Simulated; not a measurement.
## BaS (Fm-3m): vibrational entropy S against temperature, fitted and tested on a withheld row

System: BaS (Fm-3m), 1 Ba and 1 S in the cell. Cell as run: a = 4.435, b = 4.435, c = 4.435 Å, angles 60.0, 60.0, 60.0°, 2 atoms. From the study “BaS (Fm-3m): from the cell to its phonons”.

Method: DFT LDA, scalar-relativistic, plane waves, PAW; PAW set soft_1. Settings shared by all rows: cutoff 420 eV, 8×8×8 k-mesh, 4×4×4 q-mesh, fixed occupations, PAW set soft 1. Without the field, the optical modes at Γ form one degenerate level at 151 cm⁻¹. With the macroscopic field of the longitudinal modes the top of the zone-centre spectrum lies at 254 cm⁻¹, against 151 cm⁻¹ without it. Spin-orbit coupling is left out, which can matter for the heavy elements here. These are harmonic frequencies at zero temperature: anharmonic shifts, linewidths and thermal expansion are left out.

Harmonic thermodynamic functions per atom, from the density of states. Interpolated from a 4×4×4 q mesh.

Results; the value marked ? is withheld:

```
temperature (K)  vibrational entropy S (J/mol-atom/K)
              0                                  0.00
             50                                  5.20
            100                                 15.01
            200                                 29.51
            300                                 39.03
            400                                     ?
            500                                 51.46
            600                                 55.96
            700                                 59.77
            800                                 63.08
            900                                 66.00
           1000                                 68.62
```

Q: Choose a law, fit it, and give the withheld vibrational entropy S (temperature = 400 K).

**Law.** At high temperature the harmonic entropy is S = 3R [ln(T/θ₀) + 1] + b/T², with kθ₀ the geometric mean of ħω, so S − 3R ln T is a straight line in 1/T² (3R = 24.943 J/(mol K), T in K). Only rows from 300 K up are used. In symbols, S − 3R ln T = c0 + c1 (10⁴/T²), with vibrational entropy S in J/mol-atom/K.

**Fit.** Least squares on 7 rows: the means are 0.0338953 for 10⁴/T² and -103.578 for S − 3R ln T; the sums about the means are Sxx = 0.00758787 and Sxy = 0.03308. So c1 = Sxy/Sxx = 4.3596 and c0 = -103.578 − c1 × 0.0338953 = -103.726.

```
temperature (K)    10⁴/T²  S − 3R ln T  computed     fit  computed − fit
            300   0.11111    -103.2417     39.03  39.030           0.000
            500      0.04    -103.5535     51.46  51.462          -0.002
            600  0.027778    -103.6012     55.96  55.956           0.004
            700  0.020408    -103.6362     59.77  59.769           0.001
            800  0.015625    -103.6569     63.08  63.079           0.001
            900  0.012346    -103.6749     66.00  66.003          -0.003
           1000      0.01    -103.6829     68.62  68.620           0.000
```

The intercept is 3R (1 − ln θ₀), so θ₀ = exp(1 − c0/3R) = 174 K, or 121 cm⁻¹.

**Prediction.** At temperature = 400 K, 10⁴/T² = 0.0625, the fit gives S − 3R ln T = -103.4535, so the law predicts 45.994 J/mol-atom/K. The computed value is 46.00 J/mol-atom/K, within one unit of its last digit of the prediction. The row lies between fitted rows, so this is an interpolation.

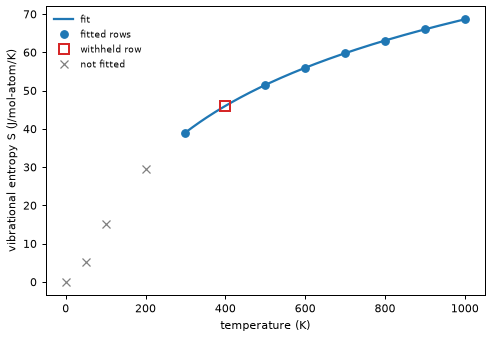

The rows, the fitted law and the withheld row.

Run time: 62 s on 4 threads of Intel Xeon Platinum 8488C (Sapphire Rapids), shared host (DFPT phonons, LDA, BaS, 2 atoms, k-mesh 8×8×8, cutoff 420 eV, q-mesh 4×4×4).

[Logs are printed without paths, hosts, clocks, repeated set-up lines and the standing remarks that a program may print on its own settings, such as how far it seeks lower states.]

[Hosts, paths, dates, database ids (printed as entryN), source tags and the programs' standing remarks are cut or masked in the printed files.]
